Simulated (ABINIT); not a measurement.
## Run report: Te, positron calculation (part 1 of 2)

System: Te (1 atom in the cell).
Method: Kohn-Sham DFT of a periodic cell, PBEsol, JTH PAW PBE v2.0, no spin polarisation (ABINIT 10.8.3).

The structure derives from a Materials Project entry.

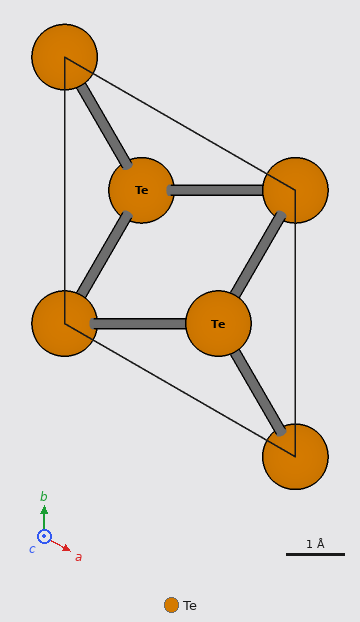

Figure 1. The input geometry (ball-and-stick view of the cell 3 times as large as that of the calculation, set on its symmetry axes, along the c axis). An atom can appear more than once, as a periodic image. Near neighbours in the periodic cell (some may lie outside the picture): Te has 6 Te at 3.15 Å.

Input
```
# Datasets
ndtset 2

# Pseudopotentials
pp_dirpath "./"
pseudos "Te.GGA_PBE-JTH.xml"

# Structure
acell 3.1541904739 3.1541904739 3.1541904739 Angstrom
rprim
     0.7310605881     0.4220780273     0.5360975242
    -0.7310605881     0.4220780273     0.5360975242
     0.0000000000    -0.8441560546     0.5360975242
ntypat 1
znucl 52
natom 1
typat 1
xred
            1/2            1/2            1/2

# Plane-wave basis
ecut 11.0
pawecutdg 22.0

# Exchange and correlation
ixc -116133

# SCF cycle
nstep 80

# Output
iomode 3
prteig 0
prtebands 0
prtwf 0

# Dataset 1: electrons
kptopt1 1
ngkpt1 6 6 6
nshiftk1 1
shiftk1 0.0 0.0 0.0
nband1 7
occopt1 3
tsmear1 0.05 eV
tolvrs1 1.0e-10
prtden1 1

# Dataset 2: positron in the electrons' density
positron2 1
ixcpositron2 31
getden2 1
kptopt2 0
nkpt2 1
kpt2 0.0 0.0 0.0
nband2 1
occopt2 2
occ2 1.0
posocc2 1.0
toldfe2 1.0e-7
nline2 10
nnsclo2 2
optforces2 0
optstress2 0
prtden2 0
```

Run on 1 thread of Intel Xeon (Granite Rapids), 32 GiB of memory available, shared host.

Command:
```bash
abinit run.abi > log 2>&1
```

Output
```
.Version 10.8.3 of ABINIT
 DATASET    1 : space group R-3 m (#166); Bravais hR (rhombohedral)
================================================================================
 Values of the parameters that define the memory need for DATASET  1.
     intxc =       0    ionmov =       0      iscf =      17    lmnmax =       8
     lnmax =       4     mgfft =      18  mpssoang =       2    mqgrid =    3001
     natom =       1  nloc_mem =       2    nspden =       1   nspinor =       1
    nsppol =       1      nsym =      12    n1xccc =       1    ntypat =       1
    occopt =       3   xclevel =       2
       mpw =         380          nfft =        5832          nkpt =          32
 PAW method is used; the additional fine FFT grid is defined by:
   mgfftf=        27    nfftf =     19683
================================================================================
================================================================================

 DATASET    2 : space group R-3 m (#166); Bravais hR (rhombohedral)
================================================================================
 Values of the parameters that define the memory need for DATASET  2.
     intxc =       0    ionmov =       0      iscf =      17    lmnmax =       8
     lnmax =       4     mgfft =      18  mpssoang =       2    mqgrid =    3001
     natom =       1  nloc_mem =       2    nspden =       1   nspinor =       1
    nsppol =       1      nsym =      12    n1xccc =       1    ntypat =       1
    occopt =       2   xclevel =       2
       mpw =         192          nfft =        5832          nkpt =           1
 PAW method is used; the additional fine FFT grid is defined by:
   mgfftf=        27    nfftf =     19683
================================================================================
================================================================================

--------------------------------------------------------------------------------
------------- Echo of variables that govern the present computation ------------
--------------------------------------------------------------------------------
 -outvars: echo values of preprocessed input variables --------
            acell      5.9605561446E+00  5.9605561446E+00  5.9605561446E+00 Bohr
              amu      1.27600000E+02
             ecut      1.10000000E+01 Hartree
           getden1          0
           getden2          1
              ixc     -116133
      ixcpositron1          1
      ixcpositron2         31
           jdtset        1    2
           kptopt1          1
           kptopt2          0
         kptrlatt        6    0    0      0    6    0      0    0    6
          kptrlen1     3.57633369E+01
          kptrlen2     3.00000000E+01
            natom           1
            nband1          7
            nband2          1
           ndtset           2
            ngfft          18      18      18
          ngfftdg          27      27      27
             nkpt1         32
             nkpt2          1
            nline1          4
            nline2         10
           nnsclo1          0
           nnsclo2          2
            nstep          80
             nsym          12
           ntypat           1
           occopt1          3
           occopt2          2
        optforces1          2
        optforces2          0
        optstress1          1
        optstress2          0
        pawecutdg      2.20000000E+01 Hartree
         positron1          0
         positron2          1
           prtden1          1
           prtden2          0
        prtebands           0
           prteig           0
            prtwf           0
            rprim      7.3106058810E-01  4.2207802730E-01  5.3609752420E-01
                      -7.3106058810E-01  4.2207802730E-01  5.3609752420E-01
                       0.0000000000E+00 -8.4415605460E-01  5.3609752420E-01
           shiftk1     0.00000000E+00  0.00000000E+00  0.00000000E+00
           shiftk2     5.00000000E-01  5.00000000E-01  5.00000000E-01
          spgroup         166
           toldfe1     0.00000000E+00 Hartree
           toldfe2     1.00000000E-07 Hartree
           tolvrs1     1.00000000E-10
           tolvrs2     0.00000000E+00
           tsmear1     1.83746611E-03 Hartree
           tsmear2     1.00000000E-02 Hartree
            typat      1
           useylm           1
           xangst      1.0699848460E-16 -8.7196288992E-17  2.5364305559E+00
            xcart      2.0219783178E-16 -1.6477710539E-16  4.7931590880E+00
             xred      5.0000000000E-01  5.0000000000E-01  5.0000000000E-01
            znucl       52.00000

================================================================================

 chkinp: Checking input parameters for consistency, jdtset=   1.

 chkinp: Checking input parameters for consistency, jdtset=   2.

================================================================================
== DATASET  1 ==================================================================

--- !DatasetInfo
iteration_state: {dtset: 1, }
dimensions: {natom: 1, nkpt: 32, mband: 7, nsppol: 1, nspinor: 1, nspden: 1, mpw: 380, }
cutoff_energies: {ecut:  11.0, pawecutdg:  22.0, }
electrons: {nelect:   6.00000000E+00, charge:   0.00000000E+00, occopt:   3.00000000E+00, tsmear:   1.83746611E-03, }
meta: {optdriver: 0, ionmov: 0, optcell: 0, iscf: 17, paral_kgb: 0, }
...

 Real(R)+Recip(G) space primitive vectors, cartesian coordinates (Bohr,Bohr^-1):
 R(1)=  4.3575277  2.5158198  3.1954394  G(1)=  0.1147440  0.0662475  0.1043153
 R(2)= -4.3575277  2.5158198  3.1954394  G(2)= -0.1147440  0.0662475  0.1043153
 R(3)=  0.0000000 -5.0316396  3.1954394  G(3)=  0.0000000 -0.1324949  0.1043153
 Unit cell volume ucvol=  2.1018490E+02 bohr^3
 Angles (23,13,12)=  9.39507615E+01  9.39507615E+01  9.39507615E+01 degrees

 Coarse grid specifications (used for wave-functions):

 getcut: wavevector=  0.0000  0.0000  0.0000  ngfft=  18  18  18
         ecut(hartree)=     11.000   => boxcut(ratio)=   2.02657

 Fine grid specifications (used for densities):

 getcut: wavevector=  0.0000  0.0000  0.0000  ngfft=  27  27  27
         ecut(hartree)=     22.000   => boxcut(ratio)=   2.06605

--- Pseudopotential description ------------------------------------------------
- pspini: atom type   1  psp file is ./Te.GGA_PBE-JTH.xml
 Pseudopotential format is: paw10
 basis_size (lnmax)=  4 (lmn_size=  8), orbitals=   0   0   1   1
 Spheres core radius: rc_sph= 2.31107438
 Shapefunction is SIN type: shapef(r)=[sin(pi*r/rshp)/(pi*r/rshp)]**2
 Radius for shape functions =  2.10488624
 Compensation charge density is not taken into account in XC energy/potential

   6.60986823E+02                                ecore*ucvol(ha*bohr**3)
--------------------------------------------------------------------------------

================================================================================

--- !BeginCycle
iteration_state: {dtset: 1, }
solver: {iscf: 17, nstep: 80, nline: 4, wfoptalg: 10, }
tolerances: {tolvrs: 1.00E-10, }
...

     iter   Etot(hartree)      deltaE(h)  residm     nres2
 ETOT  1  -8.2965657285764    -8.297E+00 1.173E-01 6.839E-02
 ETOT  2  -8.3327557165605    -3.619E-02 2.277E-03 5.421E-03
 ETOT  3  -8.3327178827817     3.783E-05 1.419E-03 8.798E-04
 ETOT  4  -8.3327180880927    -2.053E-07 7.468E-04 9.934E-06
 ETOT  5  -8.3327177025941     3.855E-07 6.092E-04 1.230E-06
 ETOT  6  -8.3327177361570    -3.356E-08 3.957E-04 3.957E-08
 ETOT  7  -8.3327177345641     1.593E-09 2.557E-04 3.710E-09
 ETOT  8  -8.3327177345423     2.180E-11 1.438E-04 3.826E-11

 At SCF step    8       nres2   =  3.83E-11 < tolvrs=  1.00E-10 =>converged.

 Cartesian components of stress tensor (hartree/bohr^3)
  sigma(1 1)=  3.62356915E-05  sigma(3 2)=  0.00000000E+00
  sigma(2 2)=  3.62356939E-05  sigma(3 1)=  0.00000000E+00
  sigma(3 3)= -4.20873859E-06  sigma(2 1)=  0.00000000E+00

--- !ResultsGS
iteration_state: {dtset: 1, }
comment   : Summary of ground state results
lattice_vectors:
- [  4.3575277,   2.5158198,   3.1954394, ]
- [ -4.3575277,   2.5158198,   3.1954394, ]
- [  0.0000000,  -5.0316396,   3.1954394, ]
lattice_lengths: [   5.96056,    5.96056,    5.96056, ]
lattice_angles: [ 93.951,  93.951,  93.951, ] # degrees, (23, 13, 12)
lattice_volume:   2.1018490E+02
convergence: {deltae:  2.180E-11, res2:  3.826E-11, residm:  1.438E-04, diffor: null, }
etotal    :  -8.33271773E+00
entropy   :   0.00000000E+00
fermie    :  -2.66967353E-01
cartesian_stress_tensor: # hartree/bohr^3
- [  3.62356915E-05,   0.00000000E+00,   0.00000000E+00, ]
- [  0.00000000E+00,   3.62356939E-05,   0.00000000E+00, ]
- [  0.00000000E+00,   0.00000000E+00,  -4.20873859E-06, ]
pressure_GPa:  -6.6945E-01
xred      :
- [  5.0000E-01,   5.0000E-01,   5.0000E-01, Te]
cartesian_forces: # hartree/bohr
- [ -0.00000000E+00,  -0.00000000E+00,  -0.00000000E+00, ]
force_length_stats: {min:   0.00000000E+00, max:   0.00000000E+00, mean:   0.00000000E+00, }
...

 Integrated electronic density in atomic spheres:
 ------------------------------------------------
 Atom  Sphere_radius  Integrated_density
    1        2.31107          3.01502358

================================================================================

 ----iterations are completed or convergence reached----
```
